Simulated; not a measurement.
## Single-point calculation, with input and output: TlCl

The run: single-point calculation of TlCl (Fm-3m, 2 atoms in the cell). Method and program: DFT r2SCAN, scalar-relativistic, plane waves, PAW, no spin polarisation.

The structure derives from a Materials Project entry.

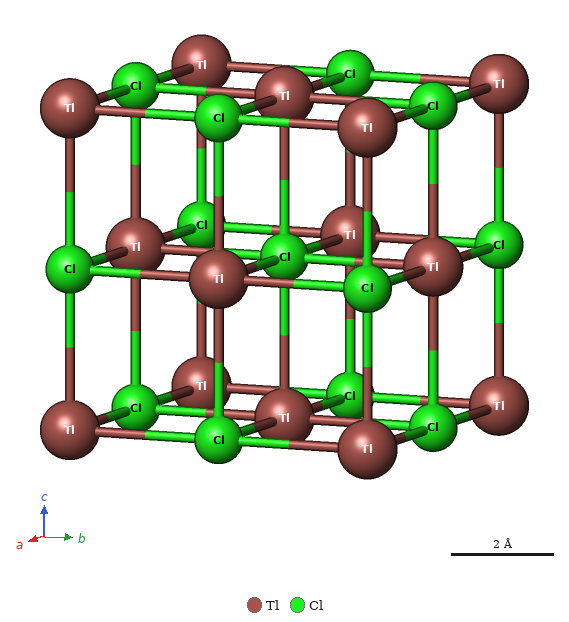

*The structure as given in the input (ball-and-stick view of the cell 4 times as large as that of the calculation, set on its symmetry axes, seen slightly off an axis).*

Near neighbours in the crystal (not all of them lie inside the picture): Tl has 6 Cl at 3.22 Å; Cl has 6 Tl at 3.22 Å.

Input file:
```yaml
crystal:
  lattice:
    - [0.0, 3.2195507644, 3.2195507644]
    - [3.2195507644, 0.0, 3.2195507644]
    - [3.2195507644, 3.2195507644, 0.0]
  atoms:
    - { symbol: Tl, position: [0.0, 0.0, 0.0] }
    - { symbol: Cl, position: [0.5, 0.5, 0.5] }
basis:
  ecutwfc: 500
  fft_grid_basis: typed
kpoints:
  mp_grid: { grid: [8, 8, 8] }
hamiltonian:
  xc: r2scan
scf:
  occupations: { method: gaussian, width: 0.05 }
output:
  forces: true
  stress: true
  eigenvalues: true
  bader: true
  write_density: true
  volumetric_format: npy
  elf: true
```

Launch command:
```bash
dft run input.yaml --threads 1 --pin off --max-ram 2560MiB --backend cpu --events-out ev --progress --plain --runs-dir out
```

The program's output:
```
Engine: dft, x86_64-unknown-linux-gnu
Pseudopotentials: kind: paw
Pseudopotential: Tl, paw, valence charge 13, recommended cutoff 500 eV (meta_gga), Tl.paw
Pseudopotential: Cl, paw, valence charge 7, recommended cutoff 500 eV (meta_gga), Cl.paw
Functional definition: r2SCAN
  parameter k0 = 0.174
  parameter k1 = 0.065
  parameter a1 = 4.9479
  exchange = r2scan_x(k0 = k0, k1 = k1, a1 = a1)
  correlation = r2scan_c
Crystal: 2 atoms, lattice volume = 66.745 Å³
Basis set: ecut = 500 eV, 1687 PW (Γ), exchange–correlation on 144×144×144 points (64 copies of the dense FFT grid, shifted against one another)
Bands: 14, of which v1, the nominal top of the filled ones, is band 10 counted from 1 (9 counted from 0)
Symmetry: 48 space group operations
Space group: Fm-3m (ITA 225), of the structure as read, at distance tolerance 4.1e-5 Å
k-points: 29 of 512
Non-local potential: Tl, projectors of the file, l = 0: 2, l = 1: 2, l = 2: 2, l = 3: 1
Non-local potential: Cl, projectors of the file, l = 0: 2, l = 1: 2, l = 2: 2
PAW form: soft (Blöchl's): semilocal exchange-correlation on the pseudo side does not see the compensation charge
PAW frozen core: Tl, regenerated for the run's functional (the file was generated under x = pbe(κ = 0.804, μ = 0.2195149727645171), c = pbe(β = 0.06672455060314922))
PAW frozen core: Cl, regenerated for the run's functional (the file was generated under x = pbe(κ = 0.804, μ = 0.2195149727645171), c = pbe(β = 0.06672455060314922))
PAW one-centre angular grid: Tl, 590 points (default); XC on 160 Gauss nodes
PAW one-centre angular grid: Cl, 302 points (default); XC on 160 Gauss nodes
Initial density: superposition of atomic densities (neutral atoms: chi_scale 0, normalization atom), corrected by the library's trained network
Initial wavefunctions: pseudopotential atomic-orbital guess
Functional: x = r2scan, c = r2scan; τ floored in thin density (d = 2e-4 eV/Å³)
SCF iter   1: F=—  HF=-12544.447499 eV  |F-HF|=—  |Δ(HF+E_count)|=         —  Δρ=6.26e-3  dr2=2.17e-2  dr2_τ=2.85e-3  ethr=1.77e-3  ⟨swp⟩=5.9  Hψ=2354  notcnv=0
preconditioner: auto → none  [insulator: Δε(μ)=2.716 eV  Ē_g=13.800 eV  σ=0.050 eV  W_gap=1.00  n_scr=14 (ndim 8)  ℏωp=20.3 eV  f_vac=0.070  D(μ)=0.00/eV (n_scr^D=0)  ε∞_Penn≈3.2]
SCF iter   2: F=—  HF=-12544.444101 eV  |F-HF|=—  |Δ(HF+E_count)|=   3.40e-3  Δρ=1.46e-3  dr2=1.06e-3  dr2_τ=6.64e-4  ethr=1.09e-4  ⟨swp⟩=2.2  Hψ=1024  notcnv=0
SCF iter   3: F=—  HF=-12544.444234 eV  |F-HF|=—  |Δ(HF+E_count)|=   1.33e-4  Δρ=7.27e-4  dr2=1.68e-4  dr2_τ=1.61e-5  ethr=5.29e-6  ⟨swp⟩=2.3  Hψ=556  notcnv=0
SCF iter   4: F=—  HF=-12544.444278 eV  |F-HF|=—  |Δ(HF+E_count)|=   4.37e-5  Δρ=1.80e-4  dr2=1.87e-5  dr2_τ=3.80e-6  ethr=8.42e-7  ⟨swp⟩=2.1  Hψ=548  notcnv=0
SCF iter   5: F=—  HF=-12544.444276 eV  |F-HF|=—  |Δ(HF+E_count)|=   1.63e-6  Δρ=3.17e-5  dr2=3.16e-7  dr2_τ=2.04e-8  ethr=9.35e-8  ⟨swp⟩=2.3  Hψ=639  notcnv=0
SCF iter   6: F=-12544.444277 eV  HF=-12544.444277 eV  |F-HF|=6.33e-10  |Δ(HF+E_count)|=   3.65e-7  Δρ=2.38e-6  dr2=5.54e-9  dr2_τ=6.68e-10  ethr=5.00e-10  ⟨swp⟩=6.8  Hψ=2116  notcnv=0
SCF 1 converged in 6 iterations: F = -12544.444277 eV  dr2 = 5.54e-9
  greatest PAW one-centre occupation: 0.966 electrons in one spin orbital (limit 2), on the Tl atom at site 0 (counted from 0), in its partial waves of l = 2
```

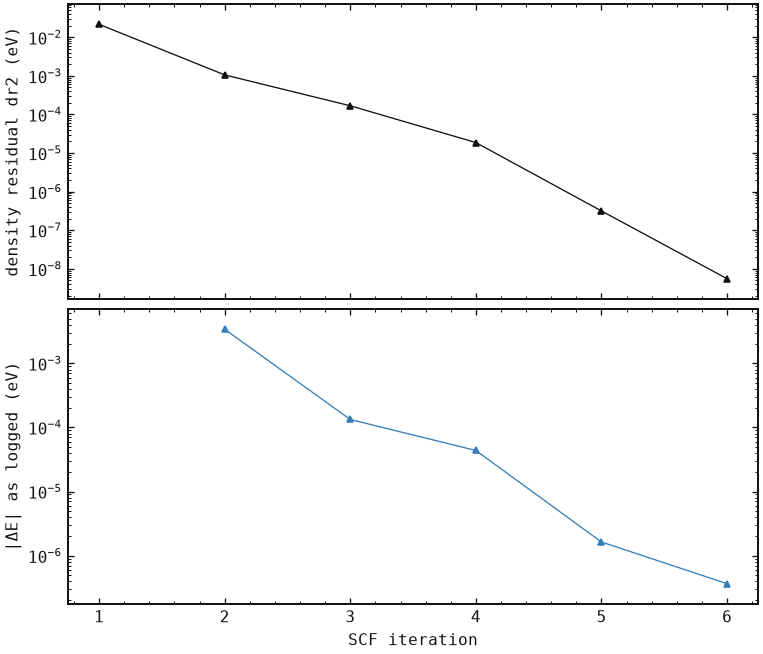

*Convergence of the self-consistent field: density residual dr2 and size of the energy change against the SCF iteration.*

The residual falls at every step.

```
SCF converged after 6 iterations
Free energy (F): -12544.444277 eV
Harris-Foulkes:  -12544.444277 eV  (|F-HF|=6.33e-10)
Internal energy: -12544.444277 eV  (E = F + TS)
E sigma→0 (E₀):  -12544.444277 eV
Fermi energy:    4.779502 eV
--- Per-component energies (eV) ---
  E_band       = -81.342348
  E_kinetic    = 492.442359
  E_local      = -1355.166868  (includes V_loc(G=0)·N_el)
  E_nonlocal   = 346.565023
  E_hartree    = 488.957685
  E_xc         = -323.375652
  E_vxc        = -292.112175  (∫ρ·V_xc dr)
  E_paw        = -10855.426051  (= ΣΔE_a)
  E_vpaw       = -270.336906  (= ΣTr[D̂ρ^β])
  E_aug_tail   = 0.000054  (compensation charges beyond the density's cutoff)
  E_vtau       = 19.352199  (kinetic-family band-sum trace: ∫τ·v_τ [+ j·A + Jᵃ·Aᵃ] dr)
  E_ewald      = -1339.344180
  E_core_change = 0.903354  (= ΣΔE_core)
  E_smearing   = -0.000000  (= −TS)
  E_closure    = 0.000000  (closes the sum)
  Σ components = -12544.444277   (vs F -12544.444277, Δ=0.00e0)
--- Forces (eV/Å), atoms counted from 1 ---
  atom   1  Tl    -0.00000000     0.00000000    -0.00000000
  atom   2  Cl     0.00000000    -0.00000000     0.00000000
  max |Σ_I F_I| component: 1.12e-29 eV/Å
--- Stress (GPa, compression-positive) ---
       -0.031661      -0.000000      -0.000000
       -0.000000      -0.031661       0.000000
       -0.000000      -0.000000      -0.031661
  P = ⅓ Tr σ = -0.0317 GPa (-0.317 kbar)
--- Band table (eV; the first three rows and the last of 29) ---
  k-point 0: bands = ["-11.0732", "-6.7226", "-6.7226", "-6.7226", "-6.6898", "-6.6898", "-0.5371", "1.4662", "1.4662", "1.4662", "10.8125", "10.8125", "10.8125", "12.7755"]
  k-point 1: bands = ["-11.0499", "-6.7226", "-6.7193", "-6.7193", "-6.6934", "-6.6934", "-0.7803", "1.4880", "1.4880", "1.7877", "9.5739", "10.3031", "10.3031", "12.4978"]
  k-point 2: bands = ["-10.9928", "-6.7231", "-6.7216", "-6.7216", "-6.6918", "-6.6918", "-1.2105", "1.5427", "1.5427", "2.4446", "7.9158", "9.4604", "9.4604", "12.3813"]
  k-point 28: bands = ["-10.9151", "-6.7094", "-6.7094", "-6.6992", "-6.6674", "-6.6002", "-0.7381", "0.6393", "0.6393", "2.4395", "8.2608", "8.7907", "8.7907", "13.6454"]
--- Bader charges: 2 sites ---
  site symbol  charge [e]  shift [e]
     0     Tl      0.7386     0.0000
     1     Cl     -0.7386     0.0000
  estimated error of the sums over rays = 2.8e-5 e
```

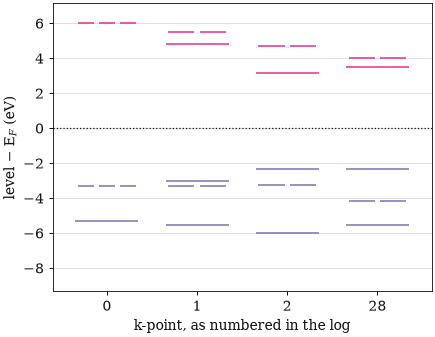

*Kohn–Sham levels near the Fermi level (dotted) at the few k-points that the log prints; levels within 0.02 eV of each other stand side by side.*

Among these points the highest filled and lowest empty levels are 5.47 eV apart; the gap on the full mesh, 2.72 eV, has an edge at a point that isn't printed.

Results in brief:

```tsv
quantity	value
outcome	converged
space group (tolerance 0.01 Å)	Fm-3m (225)
electrons treated	20
free energy	−12544.4443 eV
Fermi energy	4.780 eV
gap on the k-point mesh	2.72 eV
pressure	−0.03 GPa
largest force (length of the vector)	under 0.001 eV/Å
hardware	1 thread of Intel Xeon (Granite Rapids), 128 GiB of memory available, shared host
wall time	11 s
peak memory	0.57 GiB
```

Notes:

Spin–orbit coupling is left out, which matters for Tl.
